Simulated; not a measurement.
# The substitutional impurity La_Zr in ZrO2 (P2_1/c) at charge +1

How does the lattice of ZrO2 (P2_1/c) respond to La_Zr at charge +1, and which states lie at the filling edge? The model is a cell of 96 host atoms with 1 Zr taken out and 1 La put in.

Calculated with an electronic-structure code; plane-wave PAW DFT, r2SCAN; relaxation and single points of a defect supercell at fixed charge in a uniform background.

### 1. The structure

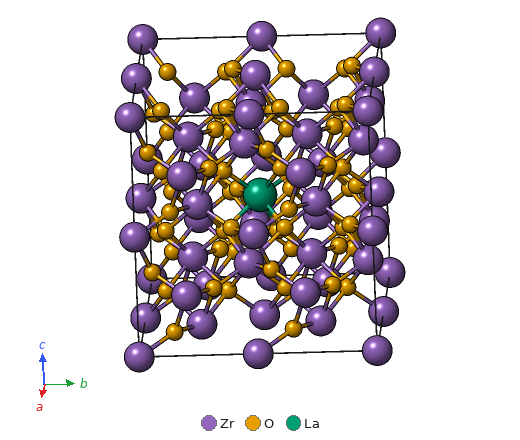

The starting structure, seen slightly off an axis (zirconium purple, oxygen orange, lanthanum teal). Bonds to atoms that aren't drawn are left out. Some periodic images of atoms are drawn too.

The cell holds 96 atoms: 31 Zr, 64 O and 1 La. Cell: a = 10.304 Å, b = 10.454 Å, c = 10.658 Å, α = 90.0°, β = 99.4°, γ = 90.0°. It derives from ZrO2 (space group P2_1/c). Nearest the centre at fractional (0.638, 0.521, 0.605): La88 at 0.00 Å, O90 at 2.05 Å, O24 at 2.07 Å, O68 at 2.15 Å, O77 at 2.16 Å, O91 at 2.17 Å, O93 at 2.26 Å, O58 at 2.27 Å. The cell carries charge +1.

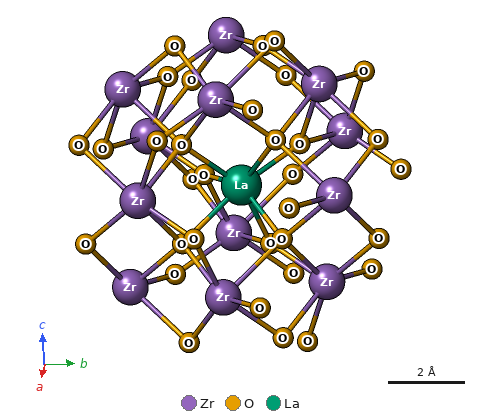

The atoms within 5 Å of the centre.

Known beforehand: the electronic dielectric constant, principal values (4.99, 5.46, 5.48), and the static one, principal values (17.55, 22.75, 24.92), computed on the host (DFPT, PBEsol, on the r2SCAN cell), and a cell off the functional's own equilibrium shifts the ionic part.

The cell's shortest repeat is 10.3 Å.

Spin is on, and the cell's moment is fixed at 2 μB.

### 2. Relaxation, r2SCAN

Each atom starts 0.05 Å or so off its site in a random direction. Forces are taken at one point at (¼, ¼, ¼). The cell holds 1 electron fewer than the neutral one, with a uniform background that keeps it neutral on the whole. The moment is locked at 2 μB to get this spin state; other moments, where tried, are runs of their own.

qp1_M2.relax/input.yaml reads:

```yaml
crystal:
  lattice:
    - [5.15224356, 0.0, 0.00176417]
    - [0.0, 5.22701853, 0.0]
    - [-0.87177064, 0.0, 5.25741753]
  atoms:
    - { symbol: Zr, position: [0.7238563, 0.95788826, 0.79024022] }
    - { symbol: Zr, position: [0.7238563, 0.54211174, 0.29024022] }
    - { symbol: Zr, position: [0.2761437, 0.45788826, 0.70975978] }
    - { symbol: Zr, position: [0.2761437, 0.04211174, 0.20975978] }
    - { symbol: O, position: [0.06920479, 0.16631108, 0.84402479] }
    - { symbol: O, position: [0.06920479, 0.33368892, 0.34402479] }
    - { symbol: O, position: [0.55039684, 0.25737204, 0.0220931] }
    - { symbol: O, position: [0.44960316, 0.75737204, 0.4779069] }
    - { symbol: O, position: [0.55039684, 0.24262796, 0.5220931] }
    - { symbol: O, position: [0.44960316, 0.74262796, 0.9779069] }
    - { symbol: O, position: [0.93079521, 0.66631108, 0.65597521] }
    - { symbol: O, position: [0.93079521, 0.83368892, 0.15597521] }
  supercell: [2, 2, 2]
  defects: [{ substitution: { at: 87, symbol: La } }]
total_charge: 1
basis:
  ecutwfc: 500
  xc_grid: 2
hamiltonian:
  xc: r2scan
  pseudopotentials: { kind: paw, paw: { folder: soft_1 } }
kpoints:
  mp_grid: { grid: [1, 1, 1], shift: [0.25, 0.25, 0.25] }
magnetization:
  spin_polarized: true
  initial_magnetization: 2
  spin_locking: { lock_magnetization: hard }
scf:
  occupations: { method: fixed }
  max_iter: 80
output:
  forces: true
  charged_corrections:
    epsilon: [[5.41, 0.0, 0.17], [0.0, 5.46, 0.0], [0.17, 0.0, 5.06]]
    static_epsilon: [[24.57, 0.0, 1.56], [0.0, 22.75, 0.0], [1.56, 0.0, 17.9]]
relax:
  f_tol: 0.02
  max_steps: 80
  random_displacement: { amplitude: 0.05, seed: 675 }
checkpoint:
  write: "../qp1_M2.relax.run"
  compress: false
  write_wavefunctions: true
  write_every: 100000
```

Command:

```
$ dft run input.yaml --threads 8 --pin off --max-ram 15073MiB --backend cpu --events-out ev --progress --plain --runs-dir out
```

Numbers of over 12 decimals in the logs are rounded to 6 here.

The log of the run:

```text
[... repeated set-up lines and file paths are left out, and long positions are rounded to six places ...]
Warning: This run holds its total moment fixed (magnetization.spin_locking.lock_magnetization: hard) and mixes its density by anderson or broyden (scf.mixing.algorithm, typed or taken by auto). [...]
Engine: dft, aarch64-unknown-linux-gnu
Pseudopotentials: kind: paw
Pseudopotential: Zr, paw, valence charge 12, recommended cutoff 500 eV (meta_gga), soft_1/Zr.paw
Pseudopotential: O, paw, valence charge 6, recommended cutoff 500 eV (meta_gga), soft_1/O.paw
Pseudopotential: La, paw, valence charge 11, recommended cutoff 500 eV (meta_gga), soft_1/La.paw
Functional definition: r2SCAN
  parameter k0 = 0.174
  parameter k1 = 0.065
  parameter a1 = 4.9479
  exchange = r2scan_x(k0 = k0, k1 = k1, a1 = a1)
  correlation = r2scan_c
Crystal: 96 atoms, lattice volume = 1132.759 Å³
Basis set: ecut = 500 eV, 28759 PW (Γ), exchange–correlation on 160×160×160 points (8 copies of the dense FFT grid, shifted against one another)
Bands: 480, of which v1, the nominal top of the filled ones, is band 383 counted from 1 (382 counted from 0)
Symmetry: 1 space group operations
k-points: 1
Non-local potential: Zr, projectors of the file, l = 0: 3, l = 1: 2, l = 2: 2, l = 3: 1
Non-local potential: O, projectors of the file, l = 0: 2, l = 1: 2, l = 2: 1
Non-local potential: La, projectors of the file, l = 0: 3, l = 1: 2, l = 2: 2, l = 3: 3
PAW form: soft (Blöchl's): semilocal exchange-correlation on the pseudo side does not see the compensation charge
PAW frozen core: Zr, regenerated for the run's functional (the file was generated under x = pbe(κ = 0.804, μ = 0.219515), c = pbe(β = 0.066725))
PAW frozen core: O, regenerated for the run's functional (the file was generated under x = pbe(κ = 0.804, μ = 0.219515), c = pbe(β = 0.066725))
PAW frozen core: La, regenerated for the run's functional (the file was generated under x = pbe(κ = 0.804, μ = 0.219515), c = pbe(β = 0.066725))
PAW one-centre angular grid: Zr, 590 points (default); XC on 160 Gauss nodes
PAW one-centre angular grid: O, 302 points (default); XC on 160 Gauss nodes
PAW one-centre angular grid: La, 974 points (default); XC on 160 Gauss nodes
Initial density: superposition of atomic densities (chi_scale 0.1, normalization cell, long waves kept (reshape's long-wave potential 0.05 eV rms))
Starting moments: Σ|m| = 2 μB on 96 of 96 sites
Initial wavefunctions: pseudopotential atomic-orbital guess
Functional: x = r2scan, c = r2scan; τ floored in thin density (d = 2e-4 eV/Å³)
SCF iter   1: F=—  HF=-172895.106107 eV  |F-HF|=—  |Δ(HF+E_count)|=         —  Δρ=3.34e-2 (↑3.25e-2 ↓3.34e-2)  dr2=6.04e1  dr2_τ=2.19e0  dr2_m=2.63e-1  M=2.000 μB ∫|m|=2.119 μB  β_m=1.20  ethr=3.10e-3  ⟨swp⟩=5.0  Hψ=2636  notcnv=0  defer=186
preconditioner: auto → Resta (q_TF=auto, 2.556 Å⁻¹)  ε∞=3.8  [insulator: Δε(μ)=0.053 eV  Ē_g=17.604 eV  n_scr=316 (ndim 8)  ℏωp=29.2 eV  f_vac=0.000  ε∞_Penn≈3.8]
spin=Collinear: Resta preconditioning applied to the charge; magnetization (m = ρ↑ − ρ↓) channel mixes plain (no charge-response kernel on spin).
SCF iter   2: F=—  HF=-172892.419938 eV  |F-HF|=—  |Δ(HF+E_count)|=    2.69e0  Δρ=2.30e-2 (↑2.22e-2 ↓2.30e-2)  dr2=2.16e1  dr2_τ=3.16e-1  dr2_m=2.86e-1  M=2.000 μB ∫|m|=2.466 μB  β_m=1.20  ethr=3.10e-3  ⟨swp⟩=2.0  Hψ=1498  notcnv=0  defer=188  κ⁻¹=1.0e0(r=1)
SCF iter   3: F=—  HF=-172895.073442 eV  |F-HF|=—  |Δ(HF+E_count)|=    2.65e0  Δρ=1.57e-2 (↑1.46e-2 ↓1.57e-2)  dr2=8.72e0  dr2_τ=1.24e-1  dr2_m=1.00e-1  M=2.000 μB ∫|m|=2.492 μB  β_m=1.20  ethr=2.82e-3  ⟨swp⟩=3.0  Hψ=1313  notcnv=0  defer=184  κ⁻¹=1.4e-1(r=2)
SCF iter   4: F=—  HF=-172895.780745 eV  |F-HF|=—  |Δ(HF+E_count)|=   7.07e-1  Δρ=9.34e-3 (↑9.32e-3 ↓9.34e-3)  dr2=3.02e0  dr2_τ=5.46e-2  dr2_m=4.20e-2  M=2.000 μB ∫|m|=2.336 μB  β_m=1.20  ethr=1.14e-3  ⟨swp⟩=2.0  Hψ=1297  notcnv=0  defer=190  κ⁻¹=8.6e-2(r=3)
SCF iter   5: F=—  HF=-172896.150790 eV  |F-HF|=—  |Δ(HF+E_count)|=   3.70e-1  Δρ=6.23e-3 (↑4.20e-3 ↓6.23e-3)  dr2=1.07e0  dr2_τ=1.69e-2  dr2_m=4.76e-2  M=2.000 μB ∫|m|=2.365 μB  β_m=1.20  ethr=3.95e-4  ⟨swp⟩=2.5  Hψ=1643  notcnv=0  defer=188  κ⁻¹=1.2e-2(r=4)
SCF iter   6: F=—  HF=-172896.169052 eV  |F-HF|=—  |Δ(HF+E_count)|=   1.83e-2  Δρ=4.18e-3 (↑2.19e-3 ↓4.18e-3)  dr2=4.15e-1  dr2_τ=8.68e-3  dr2_m=4.34e-2  M=2.000 μB ∫|m|=2.392 μB  β_m=1.20  ethr=1.39e-4  ⟨swp⟩=3.0  Hψ=1491  notcnv=0  defer=190  κ⁻¹=7.4e-3(r=5)
SCF iter   7: F=—  HF=-172896.169494 eV  |F-HF|=—  |Δ(HF+E_count)|=   4.42e-4  Δρ=2.10e-3 (↑1.21e-3 ↓2.10e-3)  dr2=1.25e-1  dr2_τ=2.08e-3  dr2_m=7.50e-3  M=2.000 μB ∫|m|=2.355 μB  β_m=1.20  ethr=5.42e-5  ⟨swp⟩=2.0  Hψ=1354  notcnv=0  defer=190  κ⁻¹=1.4e-3(r=6)
SCF iter   8: F=—  HF=-172896.172246 eV  |F-HF|=—  |Δ(HF+E_count)|=   2.75e-3  Δρ=9.30e-4 (↑8.60e-4 ↓9.30e-4)  dr2=2.46e-2  dr2_τ=4.64e-4  dr2_m=4.14e-4  M=2.000 μB ∫|m|=2.335 μB  β_m=1.20  ethr=1.63e-5  ⟨swp⟩=2.5  Hψ=1330  notcnv=0  defer=190  κ⁻¹=2.6e-4(r=7)
SCF iter   9: F=—  HF=-172896.181687 eV  |F-HF|=—  |Δ(HF+E_count)|=   9.44e-3  Δρ=6.84e-4 (↑3.55e-4 ↓6.84e-4)  dr2=1.04e-2  dr2_τ=1.87e-4  dr2_m=1.01e-3  M=2.000 μB ∫|m|=2.328 μB  β_m=1.20  ethr=3.21e-6  ⟨swp⟩=2.0  Hψ=1487  notcnv=0  defer=190  κ⁻¹=6.3e-5(r=8)
SCF iter  10: F=—  HF=-172896.182656 eV  |F-HF|=—  |Δ(HF+E_count)|=   9.69e-4  Δρ=2.20e-4 (↑1.94e-4 ↓2.20e-4)  dr2=1.71e-3  dr2_τ=2.89e-5  dr2_m=2.63e-5  M=2.000 μB ∫|m|=2.328 μB  β_m=1.20  ethr=1.36e-6  ⟨swp⟩=2.0  Hψ=1511  notcnv=0  defer=190  κ⁻¹=1.0e-4(r=8)
SCF iter  11: F=—  HF=-172896.181249 eV  |F-HF|=—  |Δ(HF+E_count)|=   1.41e-3  Δρ=1.06e-4 (↑8.48e-5 ↓1.06e-4)  dr2=2.91e-4  dr2_τ=6.64e-6  dr2_m=1.06e-5  M=2.000 μB ∫|m|=2.328 μB  β_m=1.20  ethr=2.23e-7  ⟨swp⟩=2.0  Hψ=1572  notcnv=0  defer=185  κ⁻¹=3.5e-5(r=8)
SCF iter  12: F=—  HF=-172896.181311 eV  |F-HF|=—  |Δ(HF+E_count)|=   6.18e-5  Δρ=5.60e-5 (↑5.60e-5 ↓5.56e-5)  dr2=9.02e-5  dr2_τ=2.62e-6  dr2_m=1.45e-6  M=2.000 μB ∫|m|=2.328 μB  β_m=1.20  ethr=3.80e-8  ⟨swp⟩=2.0  Hψ=1481  notcnv=0  defer=186  κ⁻¹=3.6e-5(r=8)
SCF iter  13: F=—  HF=-172896.181359 eV  |F-HF|=—  |Δ(HF+E_count)|=   4.77e-5  Δρ=3.03e-5 (↑2.91e-5 ↓3.03e-5)  dr2=2.52e-5  dr2_τ=7.11e-7  dr2_m=2.38e-7  M=2.000 μB ∫|m|=2.328 μB  β_m=1.20  ethr=1.18e-8  ⟨swp⟩=2.0  Hψ=1481  notcnv=0  defer=188  κ⁻¹=4.5e-6(r=8)
SCF iter  14: F=—  HF=-172896.181373 eV  |F-HF|=—  |Δ(HF+E_count)|=   1.41e-5  Δρ=1.77e-5 (↑1.45e-5 ↓1.77e-5)  dr2=6.69e-6  dr2_τ=2.16e-7  dr2_m=3.31e-7  M=2.000 μB ∫|m|=2.328 μB  β_m=1.20  ethr=1.31e-9  ⟨swp⟩=3.5  Hψ=2501  notcnv=0  κ⁻¹=1.9e-5(r=8)
[...]
SCF iter   3: F=—  HF=-172900.221372 eV  |F-HF|=—  |Δ(HF+E_count)|=   2.70e-5  Δρ=9.26e-5 (↑8.81e-5 ↓9.26e-5)  dr2=1.62e-4  dr2_τ=3.89e-6  dr2_m=1.15e-6  M=2.000 μB ∫|m|=2.490 μB  β_m=1.20  ethr=4.36e-8  ⟨swp⟩=2.0  Hψ=910  notcnv=0  defer=183  κ⁻¹=1.4e-2(r=2)
SCF iter   4: F=—  HF=-172900.221398 eV  |F-HF|=—  |Δ(HF+E_count)|=   2.60e-5  Δρ=4.61e-5 (↑4.59e-5 ↓4.61e-5)  dr2=4.44e-5  dr2_τ=1.23e-6  dr2_m=1.33e-6  M=2.000 μB ∫|m|=2.490 μB  β_m=1.20  ethr=2.11e-8  ⟨swp⟩=2.0  Hψ=1291  notcnv=0  defer=183  κ⁻¹=8.4e-3(r=3)
SCF iter   5: F=—  HF=-172900.219605 eV  |F-HF|=—  |Δ(HF+E_count)|=   1.79e-3  Δρ=2.20e-5 (↑1.44e-5 ↓2.20e-5)  dr2=1.18e-5  dr2_τ=2.25e-7  dr2_m=6.99e-7  M=2.000 μB ∫|m|=2.490 μB  β_m=1.20  ethr=5.79e-9  ⟨swp⟩=2.0  Hψ=1543  notcnv=0  defer=183  κ⁻¹=9.5e-4(r=4)
SCF iter   6: F=—  HF=-172900.219606 eV  |F-HF|=—  |Δ(HF+E_count)|=   1.36e-6  Δρ=1.01e-5 (↑7.73e-6 ↓1.01e-5)  dr2=2.48e-6  dr2_τ=4.86e-8  dr2_m=1.10e-7  M=2.000 μB ∫|m|=2.490 μB  β_m=1.20  ethr=1.54e-9  ⟨swp⟩=2.0  Hψ=1291  notcnv=0  defer=183  κ⁻¹=2.6e-4(r=5)
SCF iter   7: F=—  HF=-172900.219607 eV  |F-HF|=—  |Δ(HF+E_count)|=   4.09e-7  Δρ=5.68e-6 (↑5.68e-6 ↓5.50e-6)  dr2=8.48e-7  dr2_τ=1.60e-8  dr2_m=6.78e-9  M=2.000 μB ∫|m|=2.490 μB  β_m=1.20  ethr=3.24e-10  ⟨swp⟩=2.0  Hψ=1254  notcnv=0  defer=183  κ⁻¹=8.7e-5(r=6)
SCF iter   8: F=—  HF=-172900.219607 eV  |F-HF|=—  |Δ(HF+E_count)|=   2.83e-7  Δρ=2.75e-6 (↑2.24e-6 ↓2.75e-6)  dr2=1.29e-7  dr2_τ=3.79e-9  dr2_m=6.01e-9  M=2.000 μB ∫|m|=2.490 μB  β_m=1.20  ethr=1.11e-10  ⟨swp⟩=2.0  Hψ=1479  notcnv=0  defer=183  κ⁻¹=1.3e-5(r=7)
SCF iter   9: F=-172900.219607 eV  HF=-172900.219607 eV  |F-HF|=2.46e-8  |Δ(HF+E_count)|=   5.26e-8  Δρ=1.43e-6 (↑1.37e-6 ↓1.43e-6)  dr2=4.16e-8  dr2_τ=1.11e-9  dr2_m=9.33e-10  M=2.000 μB ∫|m|=2.490 μB  ethr=1.31e-11  ⟨swp⟩=3.0  Hψ=2500  notcnv=0
SCF 12 converged in 9 iterations: F = -172900.219607 eV  dr2 = 4.16e-8
relax step  12: F+E_penalty+E_count = -172900.21960708 eV  Δ(F+E_penalty+E_count) = -4.729e-4 eV  max|allowed force component| = 8.035e-3 eV/Å  Δτ_max = 0.0055 Å  (9 SCF iters, accepted)
NSCF: frozen V_eff on 1 k-points
the band table was solved once a step of the walk had ended and its energy, with any forces and stress, was formed, with the checks that follow a solve (4006 applications of the Hamiltonian). They found nothing against the state; [...]
iter 1 solved again at ethr=5.43e-12 eV; its pass at ethr=3.10e-3 eV (dr2=4.16e-8 eV) is discarded
SCF iter   1: F=—  HF=-172900.219607 eV  |F-HF|=—  |Δ(HF+E_count)|=         —  Δρ=1.43e-6 (↑1.37e-6 ↓1.43e-6)  dr2=4.17e-8  dr2_τ=1.11e-9  dr2_m=9.32e-10  M=2.000 μB ∫|m|=2.490 μB  β_m=1.20  ethr=5.43e-12  ⟨swp⟩=2.0  Hψ=3405  notcnv=0
SCF iter   2: F=-172900.219607 eV  HF=-172900.219607 eV  |F-HF|=1.87e-8  |Δ(HF+E_count)|=   1.33e-8  Δρ=9.88e-7 (↑9.82e-7 ↓9.88e-7)  dr2=2.07e-8  dr2_τ=5.39e-10  dr2_m=5.52e-11  M=2.000 μB ∫|m|=2.490 μB  ethr=5.43e-12  ⟨swp⟩=2.5  Hψ=1857  notcnv=0
SCF 13 converged in 2 iterations: F = -172900.219607 eV  dr2 = 2.07e-8
NSCF: frozen V_eff on 1 k-points
the band table was solved once a step of the walk had ended and its energy, with any forces and stress, was formed, with the checks that follow a solve (2701 applications of the Hamiltonian). They found nothing against the state; [...]
SCF converged after 2 iterations
Stability not checked: this state was not tested for a lower state beside it, because the mixer in use, unlike msr1, does not test its closes by its own steps (another_mixer; see scf.mixing.algorithm and scf.lower_state_search)
Magnetization: 2.0000 μB (384.0000 up, 382.0000 down)
Absolute magnetization: 2.4910 μB (∫|ρ↑−ρ↓|, with the PAW one-centre terms)
Spin contamination: 0.0121 ħ² per cell (⟨S²⟩ above its minimum at these occupations)
Per-site moments (μB) at R_I (Å): [(-0.00664289, 0.831851), (-0.000128821, 0.845438), (-0.000660687, 0.844449), [... 93 left out ...]
Free energy (F): -172900.219607 eV
Harris-Foulkes:  -172900.219607 eV  (|F-HF|=1.87e-8)
Internal energy: -172900.219607 eV  (E = F + TS)
E sigma→0 (E₀):  -172900.219607 eV
Fermi energy:    9.964089 (↑ 9.957751, ↓ 9.964089) eV
--- Per-component energies (eV) ---
  E_band       = -3494.537310
  E_kinetic    = 20906.360766
  E_local      = -39624.433049  (includes V_loc(G=0)·N_el)
  E_nonlocal   = 5611.055275
  E_hartree    = 13880.080823
  E_xc         = -9365.893569
  E_vxc        = -13060.094283  (∫ρ·V_xc dr)
  E_paw        = -108375.592435  (= ΣΔE_a)
  E_vpaw       = -5884.405297  (= ΣTr[D̂ρ^β])
  E_aug_tail   = 0.017020  (compensation charges beyond the density's cutoff)
  E_vtau       = 796.799869  (kinetic-family band-sum trace: ∫τ·v_τ [+ j·A + Jᵃ·Aᵃ] dr)
  E_ewald      = -55924.731431
  E_core_change = -7.083006  (= ΣΔE_core)
  E_smearing   = -0.000000  (= −TS)
  E_closure    = -0.000000  (closes the sum)
  E_deformation_potential = 20.286115  (in the stress; not in F)
  Σ components = -172900.219607   (vs F -172900.219607, Δ=0.00e0)
--- Forces (eV/Å), atoms counted from 1 ---
  atom   1  Zr    -0.00418306     0.00020030    -0.00034065
  atom   2  Zr    -0.00376577    -0.00022474     0.00104891
  [... 21 atoms left out ...]
  atom  24  O      0.00610285     0.00786191     0.00541518
  [... 33 atoms left out ...]
  atom  58  O     -0.00096199    -0.00406690    -0.00087879
  [... 9 atoms left out ...]
  atom  68  O     -0.00177777     0.00344970     0.00101390
  [... 8 atoms left out ...]
  atom  77  O      0.00248806    -0.00067289     0.00053221
  [... 9 atoms left out ...]
  atom  87  Zr     0.00310044    -0.00061800     0.00801739
  atom  88  La     0.00271947    -0.00337056     0.00214781
  [... 1 atom left out ...]
  atom  90  O     -0.00148937    -0.00011856    -0.00444219
  atom  91  O     -0.00159175    -0.00109639    -0.00472113
  [... 1 atom left out ...]
  atom  93  O     -0.00146050     0.00412365    -0.00244755
  [... 3 atoms left out ...]
  max |Σ_I F_I| component: 2.09e-3 eV/Å
--- Charged-cell corrections in eV (Makov–Payne, q = +1.000 e, ε = [[24.570, 0.000, 1.560], [0.000, 22.750, 0.000], [1.560, 0.000, 17.900]]) ---
  F (periodic)     = -172900.219607  (uncorrected; the corrections below are reported, never added to it)
  E_corr1          = +0.090423  (monopole, q²α_M/2ε̄L, of the cell on which ε is isotropic)
  F Makov-Payne    = -172900.129184  (F + E_corr1; no measured alignment; for a localised charge, not one spread in a band: unchecked)
  no potential alignment in this run, which stands beside a crystal: run the host's input off dft write-host-input, and read the two finished runs by dft place-levels (neither reads a slab, a wire or a sheet, whose cell leaves a vacuum)
--- Band table (eV) ---
  k-point 0 ↑: bands = ["-38.9786", "-38.9523", "-38.9164", "-38.8996", [... 472 left out ...] "17.4370", "17.4639", "17.4755", "17.5299"]
  k-point 0 ↓: bands = ["-38.9901", "-38.9543", "-38.9204", "-38.9044", [... 472 left out ...] "17.4474", "17.4734", "17.4848", "17.5397"]
--- Relaxed structure (12 steps of the walk, 11 accepted, 0 SCFs on fresh bases) ---
  F+E_penalty+E_count = -172900.21960708 eV   max|allowed force component| = 8.035e-3 eV/Å
  atoms:
    - { symbol: Zr, position: [0.355152, 0.483653, 0.380421] }
    - { symbol: Zr, position: [0.364284, 0.270985, 0.144976] }
    [... 21 atoms left out ...]
    - { symbol: O, position: [0.415608, 0.422556, 0.572483] }
    [... 33 atoms left out ...]
    - { symbol: O, position: [0.736559, 0.359959, 0.487355] }
    [... 9 atoms left out ...]
    - { symbol: O, position: [0.741812, 0.365397, 0.754156] }
    [... 8 atoms left out ...]
    - { symbol: O, position: [0.526653, 0.580522, 0.404059] }
    [... 9 atoms left out ...]
    - { symbol: Zr, position: [0.636880, 0.732440, 0.856982] }
    - { symbol: La, position: [0.626270, 0.508582, 0.610889] }
    [... 1 atom left out ...]
    - { symbol: O, position: [0.535394, 0.690181, 0.672488] }
    - { symbol: O, position: [0.779064, 0.630978, 0.505259] }
    [... 1 atom left out ...]
    - { symbol: O, position: [0.781551, 0.625474, 0.769727] }
    [... 3 atoms left out ...]
```

The job ended after 14 min (8 threads of Arm Neoverse V1, shared host; peak memory 7.8 GiB; 1.8 h of CPU time).

[end of part 1 of 2]

[Logs are printed without paths, hosts, clocks, repeated set-up lines and the standing remarks that a program may print on its own settings, such as how far it seeks lower states.]

[Hosts, paths, dates, database ids (printed as entryN), source tags and the programs' standing remarks are cut or masked in the printed files.]

[A defect's name tells the site on which it was built; relaxed atoms can leave that site.]

[For some hosts the program warned that the k-mesh of the response run may be too coarse for force constants and the static dielectric constant; such warnings are not shown here.]
